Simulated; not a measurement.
# MgH2 (Fm-3m): Grüneisen parameters, part 2 of 2

Does MgH2 (Fm-3m) expand much on heating, by its phonons?

DFT PBEsol, scalar-relativistic, plane waves, norm-conserving pseudopotentials.

So far, highest frequency on the path or at a solved wavevector (cm⁻¹): step 2 (phonons on a q mesh) 1272; step 4 (phonons at the other volume, volume ratio 0.97) 1301.

## 5. Relaxing at another volume, volume ratio 1.03

The volume is scaled by 1.03 and held; symmetry leaves nothing to relax, so this is a single point. The modes can then be followed against volume.

Input file input.yaml:

```yaml
crystal:
  lattice:
    - [0.0, 2.3878894499, 2.3878894499]
    - [2.3878894499, 0.0, 2.3878894499]
    - [2.3878894499, 2.3878894499, 0.0]
  atoms:
    - { symbol: Mg, position: [0.0, 0.0, 0.0] }
    - { symbol: H, position: [0.75, 0.75, 0.75] }
    - { symbol: H, position: [0.25, 0.25, 0.25] }
kpoints:
  mp_grid: { grid: [16, 16, 16] }
hamiltonian:
  xc: pbesol
  pseudopotentials: { kind: nc }
scf:
  occupations: { method: methfessel_paxton, width: 0.15 }
output:
  forces: true
  stress: true
  eigenvalues: true
```

Started as:

```bash
$ dft run input.yaml --threads 4 --pin off --max-ram 7168MiB --backend cpu --events-out ev --progress --plain --runs-dir out
```

Numbers of over 12 decimals in the logs are rounded to 6 here.

Output:

```text
[...]
Crystal: 3 atoms, lattice volume = 27.232 Å³
Basis set: ecut = 1142.878222 eV, 2421 PW (Γ), exchange–correlation on 80×80×80 points (8 copies of the dense FFT grid, shifted against one another)
Bands: 10, of which v1, the nominal top of the filled ones, is band 6 counted from 1 (5 counted from 0)
Symmetry: 48 space group operations
[...]
k-points: 145 of 4096
[...]
Internal energy: -1645.340431 eV  (E = F + TS)
E sigma→0 (E₀):  -1645.340510 eV
Entropy (-TS):   -0.000106 eV (-0.035 meV/atom)
Fermi energy:    5.495627 eV
[...]
--- Stress (GPa, compression-positive) ---
       -1.706197       0.000000      -0.000000
        0.000000      -1.706197       0.000000
        0.000000      -0.000000      -1.706197
  P = ⅓ Tr σ = -1.7062 GPa (-17.062 kbar)
--- Band table (eV; the first three rows and the last of 145) ---
[...]
[key lines of the parts left out:]
SCF converged after 7 iterations
Free energy (F): -1645.340536 eV
```

Elapsed: 1.8 s, on 4 threads of Arm Neoverse V2, shared host; peak memory 0.4 GiB.

This step gave:

```yaml
pressure: -1.706 GPa
volume_per_atom: 9.077 Å³
```

The run ends at a pressure of -1.71 GPa.

## 6. Phonons at the other volume, volume ratio 1.03

The phonons are repeated at this volume on the same k and q meshes.

input.yaml: that of step 5 with these lines changed.

```diff
@@ -17,4 +17,11 @@
 output:
-  forces: true
-  stress: true
   eigenvalues: true
+phonons:
+  method: dfpt
+  qmesh: [4, 4, 4]
+  temperatures: { t_max: 1000, t_step: 50 }
+  qpath:
+    path:
+      - [[0.0, 0.0, 0.0], [0.5, 0.0, 0.5], [0.625, 0.25, 0.625]]
+      - [[0.375, 0.375, 0.75], [0.0, 0.0, 0.0], [0.5, 0.5, 0.5], [0.5, 0.25, 0.75], [0.5, 0.0, 0.5]]
+    npoints: 10
```

Output:

```text
[...]
Crystal: 3 atoms, lattice volume = 27.232 Å³
Basis set: ecut = 1142.878222 eV, 2421 PW (Γ), exchange–correlation on 80×80×80 points (8 copies of the dense FFT grid, shifted against one another)
Bands: 10, of which v1, the nominal top of the filled ones, is band 6 counted from 1 (5 counted from 0)
Symmetry: 48 space group operations
k-points: 145 of 4096
[...]
Fermi energy:    5.495625 eV
[...]
--- Band table (eV; the first three rows and the last of 145) ---
[...]
ASR residual: 1.120e-3 → 0.000e0 eV/Å²; symmetrization residual: 2.794e-6 eV/Å²
  ASR residual per site (eV/Å²): 1.12e-3 2.32e-5 2.32e-5
  Γ frequencies (cm⁻¹): 0.00 0.00 0.00 667.52 667.52 667.52 1093.45 1093.45 1093.45
--- Phonons (arbitrary-q DFPT): 8 irreducible q on the 4×4×4 mesh ---
[...]
interpolated dispersion: 62 rows × 9 modes
[...]
[key lines of the parts left out:]
SCF converged after 8 iterations
Free energy (F): -1645.340536 eV
```

Elapsed: 10 min, on 4 threads; peak memory 6.3 GiB; 41 min of CPU time.

This step gave:

```
sum-rule residual before enforcement                    : 0.001120 eV/Å²
lowest frequency on the path                            : -1294 cm⁻¹
highest frequency on the path or at a solved wavevector : 1246 cm⁻¹
highest optical mode at the zone centre (no LO-TO term) : 1093 cm⁻¹
lowest optical zone-centre mode                         : 667.5 cm⁻¹
lowest mode on the q mesh (acoustic modes at Γ apart)   : -1294 cm⁻¹
```

The highest optical mode at the zone centre (no LO-TO term) is 1093.5 cm⁻¹, -30.1 cm⁻¹ against the base run.

## 7. Grüneisen parameters

The Grüneisen parameter of a mode is minus the logarithmic change of its frequency with volume, −d ln ω / d ln V; weighted by heat capacity it gives the expansion.

This step gave:

```yaml
bulk_modulus: 60.9 GPa
```

Phonon branches along the path, in cm⁻¹:

```tsv
point	branch 1	branch 2	branch 3	branch 4	branch 5	branch 6	branch 7	branch 8	branch 9
Γ	0	0	0	708	708	708	1124	1124	1124
X	-1276	197	197	333	333	356	1205	1205	1272
U	-872	190	239	288	605	646	1168	1176	1261
jump to K	-872	190	239	288	605	646	1168	1176	1261
Γ	0	0	0	708	708	708	1124	1124	1124
L	172	172	276	974	974	980	980	1029	1041
W	-612	-547	197	272	272	1008	1008	1236	1242
X	-1276	197	197	333	333	356	1205	1205	1272
```

The same for volume x 0.97:

```tsv
point	branch 1	branch 2	branch 3	branch 4	branch 5	branch 6	branch 7	branch 8	branch 9
Γ	0	0	0	749	749	749	1155	1155	1155
X	-1255	206	206	365	402	402	1236	1236	1301
U	-845	199	249	306	649	680	1199	1205	1290
K	-845	199	249	306	649	680	1199	1205	1290
Γ	0	0	0	749	749	749	1155	1155	1155
L	179	179	293	1007	1007	1013	1013	1057	1066
W	-583	-497	206	283	283	1038	1038	1267	1271
X	-1255	206	206	365	402	402	1236	1236	1301
```

The same for volume x 1.03:

```tsv
point	branch 1	branch 2	branch 3	branch 4	branch 5	branch 6	branch 7	branch 8	branch 9
Γ	0	0	0	668	668	668	1093	1093	1093
X	-1294	188	188	254	254	347	1176	1176	1246
U	-896	182	229	268	560	613	1139	1148	1233
K	-896	182	229	268	560	613	1139	1148	1233
Γ	0	0	0	668	668	668	1093	1093	1093
L	166	166	259	942	942	948	948	1004	1017
W	-639	-592	188	261	261	978	978	1208	1215
X	-1294	188	188	254	254	347	1176	1176	1246
```

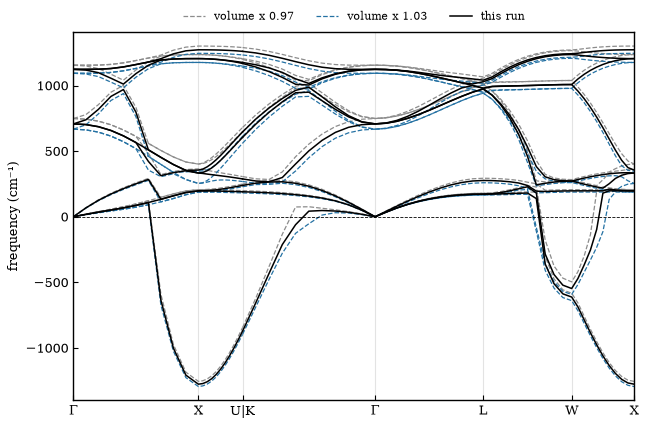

Phonon branches along the path; dashed: volume x 0.97 and volume x 1.03.

## 8. Outcome

```yaml
bulk_modulus: 60.9 GPa
```

**Reading.** No expansion is given, because modes are imaginary at one volume or more. The highest optical mode at Γ goes from 1155 to 1093 cm⁻¹ as the cell grows, a Grüneisen parameter of 0.91. Branches are matched by rank, so values near crossings are rough. With no gap, or one that is small against the smearing, the frequencies hang on the k mesh and the smearing, most of all near Kohn anomalies. A phonon run warned that its eigensolver left some bands unconverged in a pass.

[Logs are printed without paths, hosts, clocks, repeated set-up lines and the standing remarks that a program may print on its own settings, such as how far it seeks lower states.]

[Hosts, paths, dates, database ids (printed as entryN), source tags and the programs' standing remarks are cut or masked in the printed files.]
